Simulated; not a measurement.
# A wrong correction and its price: I_S in SrAl₂S₄

I on an S site (I_S) in SrAl₂S₄ (Cccm), in a supercell of 56 atoms. The energies are PBEsol results of an electronic-structure code. The same total energies are turned into formation energies twice: with the image charges screened by the host's static dielectric constant, and with the electronic dielectric constant.

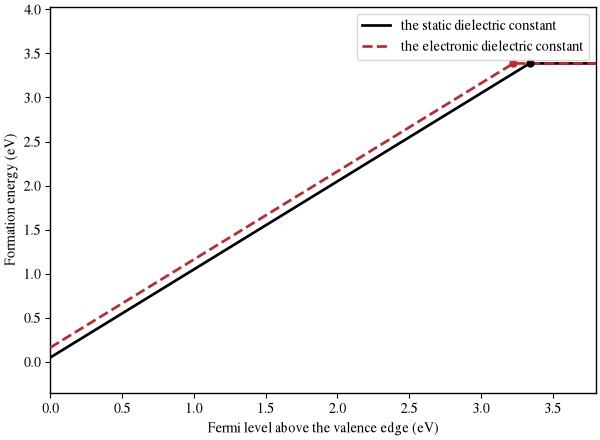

| charge state | static dielectric constant (eV) | the electronic dielectric constant (eV) | difference (eV) |
| --- | --- | --- | --- |
| +1 | 0.05 | 0.16 | 0.11 |
| 0 | 3.39 | 3.39 | 0.00 |

The ions were relaxed, so their share of the screening is missing; the state +1 shifts up by 0.11 eV, while the neutral one stays. ε(+1/0) moves from 3.34 to 3.23 eV above the valence edge. Energies are for the Fermi level at the valence edge, with pure elements as references.

Values given without a source come from calculations.

Measured cost of this study's runs, whether or not they are used above, all on 4 threads of Arm Neoverse V1, shared host:

| run | level | formula | atoms | charge | k-mesh | cutoff | runs | wall time |
| --- | --- | --- | --- | --- | --- | --- | --- | --- |
| relaxation of atoms | PBEsol, spin-polarised | Sr8Al16S31I | 56 | 0 | 1×1×1 | 420 eV | 1 | 5.1 min |
| relaxation of atoms | PBEsol | Sr8Al16S31I | 56 | +1 | 1×1×1 | 420 eV | 1 | 78 s |
| relaxation of atoms | PBEsol | SrAl2S4 | 28 | 0 | 1×1×2 | 420 eV | 1 | 8.7 s |
| SCF and bands | PBEsol | SrAl2S4 | 14 | 0 | 6×6×3 | 420 eV | 2 | 2 min each |
| SCF and fields at the nuclei, from a saved state | PBEsol, spin-polarised | Sr8Al16S31I | 56 | 0 | 2×2×2 | 420 eV | 1 | 3.3 min |
| SCF, from a saved state | PBEsol | Sr8Al16S31I | 56 | +1 | 2×2×2 | 420 eV | 1 | 1.7 min |
| SCF, from a saved state | PBEsol, spin-polarised | Sr8Al16S31I | 56 | 0 | 2×2×2 | 420 eV | 1 | 3.8 min |
| SCF | PBEsol | SrAl2S4 | 28 | 0 | 2×2×4 | 420 eV | 1 | 22 s |
| place-levels (post-processing) | PBEsol | Sr8Al16S31I | 56 | 0 | – | – | 1 | 0.24 s |
| place-levels (post-processing) (altered settings) | PBEsol | Sr8Al16S31I | 56 | 0 | – | – | 1 | 0.24 s |

Each time is that of one step. Some steps read the files of earlier runs, which need not all be listed here.
